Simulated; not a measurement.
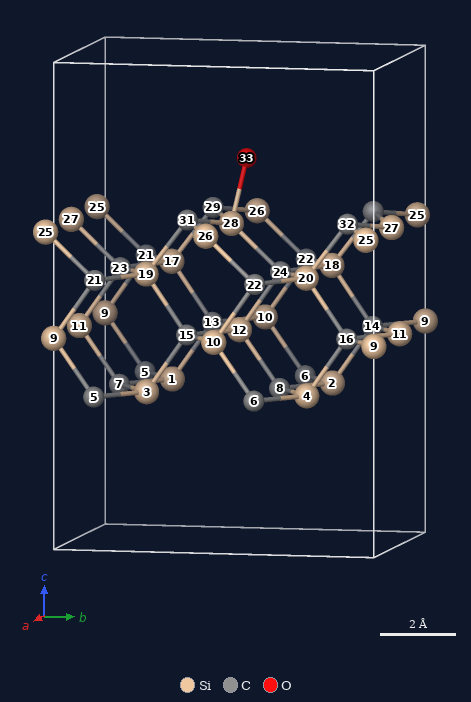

Figure 1. The structure as given in the input (ball-and-stick view of the cell of the calculation, with the vacuum cut short, seen slightly off an axis; atoms are numbered from 1 in the order of the input). An atom can appear more than once, as a periodic image.

# Si16C16O: geometry relaxation (part 1 of 4)

System: Si16C16O (slab, 33 atoms in the cell).
Method: DFT PBE, scalar-relativistic, plane waves, PAW, PAW set soft_1, spin-polarised.

The structure derives from an entry of the Crystallography Open Database. The input holds or restrains some coordinates. Forces given for the steps count only the free coordinates. Figures and captions count atoms from 1; the log counts them from 0 in places.

### Input
```yaml
crystal:
  lattice:
    - [6.1934779671, 0.0, 0.0]
    - [0.0, 8.7589005393, 0.0]
    - [0.0, 0.0, 20.1332068001]
  atoms:
    - { symbol: Si, position: [0.25, 0.25, 0.1986767453] }
    - { symbol: Si, position: [0.25, 0.75, 0.1986767453] }
    - { symbol: Si, position: [0.75, 0.25, 0.1986767453] }
    - { symbol: Si, position: [0.75, 0.75, 0.1986767453] }
    - { symbol: C, position: [0.0, 0.125, 0.1986767453] }
    - { symbol: C, position: [0.0, 0.625, 0.1986767453] }
    - { symbol: C, position: [0.5, 0.125, 0.1986767453] }
    - { symbol: C, position: [0.5, 0.625, 0.1986767453] }
    - { symbol: Si, position: [0.0, 0.0, 0.2755829981] }
    - { symbol: Si, position: [0.0, 0.5, 0.2755829981] }
    - { symbol: Si, position: [0.5, 0.0, 0.2755829981] }
    - { symbol: Si, position: [0.5, 0.5, 0.2755829981] }
    - { symbol: C, position: [0.25, 0.375, 0.2755829981] }
    - { symbol: C, position: [0.25, 0.875, 0.2755829981] }
    - { symbol: C, position: [0.75, 0.375, 0.2755829981] }
    - { symbol: C, position: [0.75, 0.875, 0.2755829981] }
    - { symbol: Si, position: [0.25, 0.2485700002, 0.3554907351] }
    - { symbol: Si, position: [0.25, 0.7485700002, 0.3554907351] }
    - { symbol: Si, position: [0.75, 0.2485700002, 0.3554907351] }
    - { symbol: Si, position: [0.75, 0.7485700002, 0.3554907351] }
    - { symbol: C, position: [0.0, 0.1279711919, 0.3541649032] }
    - { symbol: C, position: [0.0, 0.6279711919, 0.3541649032] }
    - { symbol: C, position: [0.5, 0.1279711919, 0.3541649032] }
    - { symbol: C, position: [0.5, 0.6279711919, 0.3541649032] }
    - { symbol: Si, position: [0.0, 0.9749451828, 0.4168952496] }
    - { symbol: Si, position: [0.0, 0.4749451828, 0.4168952496] }
    - { symbol: Si, position: [0.5, 0.9749451828, 0.4168952496] }
    - { symbol: Si, position: [0.5, 0.4749451828, 0.4168952496] }
    - { symbol: C, position: [0.25, 0.3773689688, 0.4288043572] }
    - { symbol: C, position: [0.25, 0.8773689688, 0.4288043572] }
    - { symbol: C, position: [0.75, 0.3773689688, 0.4288043572] }
    - { symbol: C, position: [0.75, 0.8773689688, 0.4288043572] }
    - { symbol: O, position: [0.375, 0.5023689688, 0.500176531], spin: 2.0 }
basis:
  ecutwfc: 420
kpoints:
  mp_grid: { grid: [5, 3, 1] }
hamiltonian:
  xc: pbe
  pseudopotentials: { kind: paw, paw: { folder: soft_1 } }
scf:
  occupations: { method: gaussian, width: 0.05 }
output:
  forces: true
  eigenvalues: true
  populations: true
magnetization:
  spin_polarized: true
relax:
  adjacent_minimum: "off"
  f_tol: 0.025
  max_steps: 16
  constraints:
    - { sites: [0, 1, 2, 3, 4, 5, 6, 7, 8, 9, 10, 11, 12, 13, 14, 15, 16, 17, 18, 19, 20, 21, 22, 23, 24, 25, 26, 27, 28, 29, 30, 31] }
    - { sites: [32], fix: xy }
efield:
  axis: 3
  dipole_correction: true
  ramp_width: 0.04
```

Machine: 4 threads of Arm Neoverse V2, 24 GiB of memory available, shared host.

Command:
```bash
dft run input.yaml --threads 4 --pin off --max-ram 12288MiB --backend cpu --events-out ev --progress --plain --runs-dir out
```

### Log
```
Engine: dft, aarch64-unknown-linux-gnu
Pseudopotentials: kind: paw
Pseudopotential: Si, paw, valence charge 4, recommended cutoff 420 eV (normal), [file]
Pseudopotential: C, paw, valence charge 4, recommended cutoff 420 eV (normal), [file]
Pseudopotential: O, paw, valence charge 6, recommended cutoff 420 eV (normal), [file]
Functional definition: PBE
  parameter kappa = 0.804
  parameter beta = 0.06672455060314922
  exchange = pbe_x(kappa = kappa, mu = beta*pi^2/3)
  correlation = pbe_c(beta = beta)
Crystal: 33 atoms, lattice volume = 1092.187 Å³
Basis set: ecut = 420 eV, 21339 PW (Γ), exchange–correlation on 90×120×270 points (8 copies of the dense FFT grid, shifted against one another)
Bands: 101, of which v1, the nominal top of the filled ones, is band 67 counted from 1 (66 counted from 0)
Symmetry: 1 space group operations
k-points: 8 of 15 (time reversal used)
Non-local potential: Si, projectors of the file, l = 0: 2, l = 1: 2, l = 2: 1
Non-local potential: C, projectors of the file, l = 0: 2, l = 1: 2, l = 2: 1
Non-local potential: O, projectors of the file, l = 0: 2, l = 1: 2, l = 2: 1
PAW form: soft (Blöchl's): semilocal exchange-correlation on the pseudo side does not see the compensation charge
PAW one-centre angular grid: Si, 110 points (default); XC on 64 Gauss nodes
PAW one-centre angular grid: C, 110 points (default); XC on 64 Gauss nodes
PAW one-centre angular grid: O, 110 points (default); XC on 64 Gauss nodes
Initial density: superposition of atomic densities (neutral atoms: chi_scale 0, normalization atom)
Starting moments: Σ|m| = 2 μB on 1 of 33 sites
Initial wavefunctions: pseudopotential atomic-orbital guess
Functional: x = pbe(κ = 0.804, μ = 0.2195149727645171), c = pbe(β = 0.06672455060314922)
SCF iter   1: F=—  HF=-14771.650379 eV  |F-HF|=—  |Δ(HF+E_count)|=         —  Δρ=4.42e-2 (↑4.39e-2 ↓4.42e-2)  dr2=1.23e2  dr2_m=4.88e-1  M=1.435 μB ∫|m|=1.568 μB  β_m=0.30  ethr=3.10e-3  p=0.000 e·Å  D=3.58e-7 V/Å  ΔV_dip=-0.00 eV  dr2_dipole=4.44e-1  V_vac-E_F(+/−)=8.89/8.89 eV  ⟨swp⟩=8.8  Hψ=10050  notcnv=0  defer=241
efield: sawtooth ramp at fractional position 0.8294 (placed from the atoms, in the widest stretch of the axis that holds none; the zero of the levels goes with the place), width 0.0400; the density the first Hamiltonian is built on has a dipole p = 0.000 e·Å; the dipole correction subtracts the counter field D = 3.58e-7 V/Å, which shifts the + side's vacuum level by -0.00 eV against the − side's; the planar-averaged density in the ramp window peaks in size at 2.6e-7 e/Å³
preconditioner: auto → LDOS  [metal: Δε(μ)=0.017 eV  Ē_g=11.788 eV  σ=0.050 eV  W_gap=0.19  n_scr=130 (ndim 8)  ℏωp=13.0 eV  f_vac=0.562  D(μ)=15.57/eV (n_scr^D=80)]
spin=Collinear: LDOS preconditioning applied to the charge; magnetization (m = ρ↑ − ρ↓) channel mixes plain (no charge-response kernel on spin).
SCF iter   2: F=—  HF=-14742.511010 eV  |F-HF|=—  |Δ(HF+E_count)|=    2.91e1  Δρ=2.08e-2 (↑2.03e-2 ↓2.08e-2)  dr2=2.21e1  dr2_m=5.10e-1  M=1.052 μB ∫|m|=1.277 μB  β_m=0.30  ethr=3.10e-3  p=-0.651 e·Å  D=-1.08e-1 V/Å  ΔV_dip=2.17 eV  dr2_dipole=2.19e-1  V_vac-E_F(+/−)=8.00/5.83 eV  ⟨swp⟩=6.0  Hψ=4320  notcnv=0  defer=452  κ⁻¹=1.0e0(r=1)
SCF iter   3: F=—  HF=-14738.172790 eV  |F-HF|=—  |Δ(HF+E_count)|=    4.34e0  Δρ=1.35e-2 (↑1.25e-2 ↓1.35e-2)  dr2=7.45e0  dr2_m=5.91e-1  M=0.652 μB ∫|m|=1.156 μB  β_m=0.30  ethr=3.10e-3  p=-0.737 e·Å  D=-1.22e-1 V/Å  ΔV_dip=2.46 eV  dr2_dipole=1.06e0  V_vac-E_F(+/−)=7.28/4.83 eV  ⟨swp⟩=3.0  Hψ=2476  notcnv=0  defer=452  κ⁻¹=1.7e-2(r=2)
SCF iter   4: F=—  HF=-14737.607878 eV  |F-HF|=—  |Δ(HF+E_count)|=   5.65e-1  Δρ=1.19e-2 (↑8.03e-3 ↓1.19e-2)  dr2=3.49e0  dr2_m=6.09e-1  M=0.140 μB ∫|m|=1.045 μB  β_m=0.30  ethr=3.10e-3  p=-0.319 e·Å  D=-5.28e-2 V/Å  ΔV_dip=1.06 eV  dr2_dipole=4.60e-1  V_vac-E_F(+/−)=6.65/5.58 eV  ⟨swp⟩=4.1  Hψ=2712  notcnv=0  defer=438  κ⁻¹=1.4e-2(r=3)
SCF iter   5: F=—  HF=-14737.349660 eV  |F-HF|=—  |Δ(HF+E_count)|=   2.58e-1  Δρ=8.69e-3 (↑6.11e-3 ↓8.69e-3)  dr2=1.25e0  dr2_m=3.84e-1  M=0.071 μB ∫|m|=1.000 μB  β_m=0.30  ethr=2.60e-3  p=-0.353 e·Å  D=-5.84e-2 V/Å  ΔV_dip=1.18 eV  dr2_dipole=1.75e-1  V_vac-E_F(+/−)=6.42/5.24 eV  ⟨swp⟩=1.4  Hψ=1321  notcnv=0  defer=438  κ⁻¹=2.2e-3(r=4)
SCF iter   6: F=—  HF=-14737.310411 eV  |F-HF|=—  |Δ(HF+E_count)|=   3.92e-2  Δρ=5.74e-3 (↑4.84e-3 ↓5.74e-3)  dr2=1.82e-1  dr2_m=2.46e-1  M=0.048 μB ∫|m|=0.925 μB  β_m=0.30  ethr=9.35e-4  p=-0.361 e·Å  D=-5.98e-2 V/Å  ΔV_dip=1.20 eV  dr2_dipole=9.53e-3  V_vac-E_F(+/−)=6.27/5.06 eV  ⟨swp⟩=3.1  Hψ=2124  notcnv=0  defer=438  κ⁻¹=4.3e-4(r=5)
SCF iter   7: F=—  HF=-14737.356118 eV  |F-HF|=—  |Δ(HF+E_count)|=   4.57e-2  Δρ=4.27e-3 (↑3.90e-3 ↓4.27e-3)  dr2=3.75e-2  dr2_m=1.59e-1  M=0.025 μB ∫|m|=0.872 μB  β_m=0.30  ethr=1.35e-4  p=-0.337 e·Å  D=-5.58e-2 V/Å  ΔV_dip=1.12 eV  dr2_dipole=1.90e-3  V_vac-E_F(+/−)=6.20/5.07 eV  ⟨swp⟩=2.5  Hψ=2322  notcnv=0  defer=445  κ⁻¹=1.7e-4(r=6)
SCF iter   8: F=—  HF=-14737.391188 eV  |F-HF|=—  |Δ(HF+E_count)|=   3.51e-2  Δρ=3.30e-3 (↑3.21e-3 ↓3.30e-3)  dr2=1.04e-2  dr2_m=1.04e-1  M=0.016 μB ∫|m|=0.825 μB  β_m=0.31  ethr=2.80e-5  p=-0.336 e·Å  D=-5.56e-2 V/Å  ΔV_dip=1.12 eV  dr2_dipole=5.57e-4  V_vac-E_F(+/−)=6.17/5.05 eV  ⟨swp⟩=2.0  Hψ=2306  notcnv=0  defer=445
Mixer restart at iter 8: flushing history
spin-set hold released at iteration 8 (site moments contracting): the magnetisation degrees of freedom join the quasi-Newton model from the next iteration; the mixer history was flushed
SCF iter   9: F=—  HF=-14737.412740 eV  |F-HF|=—  |Δ(HF+E_count)|=   2.16e-2  Δρ=2.65e-3 (↑2.60e-3 ↓2.65e-3)  dr2=5.32e-3  dr2_m=6.83e-2  M=0.008 μB ∫|m|=0.780 μB  β_m=0.55  ethr=7.80e-6  p=-0.333 e·Å  D=-5.52e-2 V/Å  ΔV_dip=1.11 eV  dr2_dipole=4.16e-4  V_vac-E_F(+/−)=6.16/5.05 eV  ⟨swp⟩=2.0  Hψ=2479  notcnv=0  defer=445
density mixer auto → msr1: a metal under ldos (density of states about μ 0.85 of a free-electron gas's, 130 screened modes)
SCF iter  10: F=—  HF=-14737.454079 eV  |F-HF|=—  |Δ(HF+E_count)|=   4.13e-2  Δρ=8.23e-4 (↑8.23e-4 ↓7.06e-4)  dr2=2.67e-3  dr2_m=5.71e-3  M=0.002 μB ∫|m|=0.609 μB  β_m=0.73  ethr=3.97e-6  p=-0.329 e·Å  D=-5.45e-2 V/Å  ΔV_dip=1.10 eV  dr2_dipole=7.74e-4  V_vac-E_F(+/−)=6.15/5.05 eV  ⟨swp⟩=3.0  Hψ=3422  notcnv=0  defer=445
SCF iter  11: F=—  HF=-14737.459381 eV  |F-HF|=—  |Δ(HF+E_count)|=   5.30e-3  Δρ=3.84e-4 (↑3.84e-4 ↓3.51e-4)  dr2=4.84e-4  dr2_m=1.30e-3  M=0.001 μB ∫|m|=0.513 μB  β_m=0.87  ethr=1.99e-6  p=-0.323 e·Å  D=-5.36e-2 V/Å  ΔV_dip=1.08 eV  dr2_dipole=1.94e-5  V_vac-E_F(+/−)=6.14/5.06 eV  ⟨swp⟩=2.9  Hψ=3350  notcnv=0  defer=447
SCF iter  12: F=—  HF=-14737.462189 eV  |F-HF|=—  |Δ(HF+E_count)|=   2.81e-3  Δρ=2.31e-4 (↑2.11e-4 ↓2.31e-4)  dr2=2.28e-4  dr2_m=4.62e-4  M=0.002 μB ∫|m|=0.408 μB  β_m=0.93  ethr=3.62e-7  p=-0.323 e·Å  D=-5.35e-2 V/Å  ΔV_dip=1.08 eV  dr2_dipole=9.18e-7  V_vac-E_F(+/−)=6.13/5.06 eV  ⟨swp⟩=3.0  Hψ=3280  notcnv=0  defer=447
SCF iter  13: F=—  HF=-14737.463389 eV  |F-HF|=—  |Δ(HF+E_count)|=   1.20e-3  Δρ=1.63e-4 (↑1.63e-4 ↓1.40e-4)  dr2=1.85e-4  dr2_m=2.15e-4  M=0.002 μB ∫|m|=0.317 μB  β_m=0.97  ethr=1.70e-7  p=-0.322 e·Å  D=-5.34e-2 V/Å  ΔV_dip=1.07 eV  dr2_dipole=7.85e-8  V_vac-E_F(+/−)=6.13/5.06 eV  ⟨swp⟩=3.0  Hψ=3269  notcnv=0  defer=447
SCF iter  14: F=—  HF=-14737.464236 eV  |F-HF|=—  |Δ(HF+E_count)|=   8.47e-4  Δρ=1.11e-4 (↑1.11e-4 ↓1.07e-4)  dr2=1.69e-4  dr2_m=1.07e-4  M=0.002 μB ∫|m|=0.215 μB  β_m=0.98  ethr=1.38e-7  p=-0.321 e·Å  D=-5.33e-2 V/Å  ΔV_dip=1.07 eV  dr2_dipole=1.18e-5  V_vac-E_F(+/−)=6.13/5.06 eV  ⟨swp⟩=3.0  Hψ=3330  notcnv=0  defer=447
SCF iter  15: F=—  HF=-14737.464703 eV  |F-HF|=—  |Δ(HF+E_count)|=   4.67e-4  Δρ=7.73e-5 (↑6.61e-5 ↓7.73e-5)  dr2=1.00e-4  dr2_m=4.33e-5  M=0.001 μB ∫|m|=0.112 μB  β_m=0.99  ethr=1.26e-7  p=-0.323 e·Å  D=-5.35e-2 V/Å  ΔV_dip=1.08 eV  dr2_dipole=1.13e-8  V_vac-E_F(+/−)=6.13/5.05 eV  ⟨swp⟩=3.0  Hψ=3335  notcnv=0  defer=448
SCF iter  16: F=—  HF=-14737.464876 eV  |F-HF|=—  |Δ(HF+E_count)|=   1.74e-4  Δρ=3.82e-5 (↑3.82e-5 ↓3.66e-5)  dr2=4.16e-5  dr2_m=9.56e-6  M=0.000 μB ∫|m|=0.038 μB  β_m=0.97  ethr=7.48e-8  p=-0.322 e·Å  D=-5.34e-2 V/Å  ΔV_dip=1.07 eV  dr2_dipole=1.54e-9  V_vac-E_F(+/−)=6.13/5.05 eV  ⟨swp⟩=3.0  Hψ=3347  notcnv=0  defer=448
SCF iter  17: F=—  HF=-14737.464901 eV  |F-HF|=—  |Δ(HF+E_count)|=   2.45e-5  Δρ=1.51e-5 (↑1.45e-5 ↓1.51e-5)  dr2=8.52e-6  dr2_m=1.43e-6  M=-0.000 μB ∫|m|=0.014 μB  β_m=0.88  ethr=1.17e-8  p=-0.322 e·Å  D=-5.34e-2 V/Å  ΔV_dip=1.08 eV  dr2_dipole=3.12e-7  V_vac-E_F(+/−)=6.13/5.05 eV  ⟨swp⟩=29.9  Hψ=16827  notcnv=0
SCF iter  18: F=—  HF=-14737.464902 eV  |F-HF|=—  |Δ(HF+E_count)|=   1.25e-6  Δρ=8.30e-6 (↑8.30e-6 ↓6.52e-6)  dr2=1.16e-6  dr2_m=4.41e-7  M=-0.000 μB ∫|m|=0.011 μB  β_m=0.87  ethr=6.36e-9  p=-0.322 e·Å  D=-5.34e-2 V/Å  ΔV_dip=1.07 eV  dr2_dipole=6.38e-9  V_vac-E_F(+/−)=6.13/5.05 eV  ⟨swp⟩=8.2  Hψ=6780  notcnv=0
SCF iter  19: F=—  HF=-14737.464904 eV  |F-HF|=—  |Δ(HF+E_count)|=   1.59e-6  Δρ=4.74e-6 (↑4.74e-6 ↓4.37e-6)  dr2=9.61e-8  dr2_m=1.95e-7  M=0.000 μB ∫|m|=0.008 μB  β_m=0.94  ethr=8.63e-10  p=-0.322 e·Å  D=-5.34e-2 V/Å  ΔV_dip=1.08 eV  dr2_dipole=2.08e-9  V_vac-E_F(+/−)=6.13/5.05 eV  ⟨swp⟩=9.6  Hψ=6070  notcnv=0
SCF iter  20: F=—  HF=-14737.464904 eV  |F-HF|=—  |Δ(HF+E_count)|=   7.44e-7  Δρ=3.43e-6 (↑3.02e-6 ↓3.43e-6)  dr2=8.43e-8  dr2_m=9.65e-8  M=0.000 μB ∫|m|=0.006 μB  β_m=0.97  ethr=7.17e-11  p=-0.322 e·Å  D=-5.34e-2 V/Å  ΔV_dip=1.08 eV  dr2_dipole=2.17e-9  V_vac-E_F(+/−)=6.13/5.05 eV  ⟨swp⟩=8.6  Hψ=5297  notcnv=0
SCF iter  21: F=—  HF=-14737.464905 eV  |F-HF|=—  |Δ(HF+E_count)|=   4.21e-7  Δρ=2.44e-6 (↑2.44e-6 ↓1.92e-6)  dr2=1.22e-7  dr2_m=3.83e-8  M=0.000 μB ∫|m|=0.004 μB  β_m=0.93  ethr=6.29e-11  p=-0.322 e·Å  D=-5.34e-2 V/Å  ΔV_dip=1.07 eV  dr2_dipole=6.95e-9  V_vac-E_F(+/−)=6.13/5.05 eV  ⟨swp⟩=6.6  Hψ=5408  notcnv=0
SCF iter  22: F=-14737.464905 eV  HF=-14737.464905 eV  |F-HF|=1.16e-8  |Δ(HF+E_count)|=   2.27e-7  Δρ=1.37e-6 (↑1.07e-6 ↓1.37e-6)  dr2=4.58e-8  dr2_m=1.08e-8  M=0.000 μB ∫|m|=0.002 μB  ethr=6.29e-11  p=-0.322 e·Å  D=-5.34e-2 V/Å  ΔV_dip=1.08 eV  dr2_dipole=6.49e-10  V_vac-E_F(+/−)=6.13/5.05 eV  ⟨swp⟩=7.9  Hψ=4833  notcnv=0
WARN: the starting moments were not kept: the SCF closed with an absolute magnetisation of 1.8e-3 μB, where they sum to 2 μB in size (1 site). That is at most 0.1 of that sum. Measured as dr2_m measures the in/out step, that magnetisation stands 1.9e-7 eV from none, at or under the dr2_threshold of 1.6e-5 eV: it is no larger than a step whose dr2_m would equal this threshold. The system may hold no moment; this SCF shows only that its start led to no more than that. To try another start: raise the starting moments (crystal.atoms[].spin, magnetization.per_species, magnetization.initial_magnetization, or on a non-collinear deck that types none of these the spinor_matrix: blocks that start its atoms; where the total moment is fixed, keep their sum and leave initial_magnetization as it is; typed ones take the place of any that the run laid by itself, positive ones on a crystal's lanthanoids without a Hubbard term where scf.initial_density.shell_occupations: [] is typed) or, if the notice of its spin-set hold's release reads "site moments contracting" or "site moments show no strong build", lengthen the hold (scf.mixing.spin_hold: { on: { confirm: 4 } }). Each may lead to a state that holds a moment. A second SCF, from the converged charge density, with the starting moments and any scf.initial_density.shell_occupations laid on it anew, would have followed, and was not run: the deck does not ask for one (magnetization.retry_lost_moments is false, the default). To let it run, set magnetization.retry_lost_moments: true and run the deck again, where that key's refused combinations let it; where memory then withholds it, that run's warning says so.
SCF 1 converged in 22 iterations: F = -14737.464905 eV  dr2 = 4.58e-8
  greatest PAW one-centre occupation: 0.881 electrons in one spin orbital (limit 2), on the O atom at site 32 (counted from 0), in its partial waves of l = 0
relax step   1: F+E_penalty+E_count = -14737.46490507 eV  Δ(F+E_penalty+E_count) = +0.000e0 eV  max|allowed force component| = 3.459e0 eV/Å  Δτ_max = 0.0000 Å  (22 SCF iters, dr2 threshold 1.56e-5 eV, accepted)
Initial density: handed on by an earlier stage of this run
Starting moments: Σ|m| = 2 μB on 1 of 33 sites; this step starts from the density that it was given
Initial wavefunctions: those handed on with the density
iter 1 solved again at ethr=5.51e-5 eV; its pass at ethr=3.10e-3 eV (dr2=7.38e-2 eV) is discarded
```
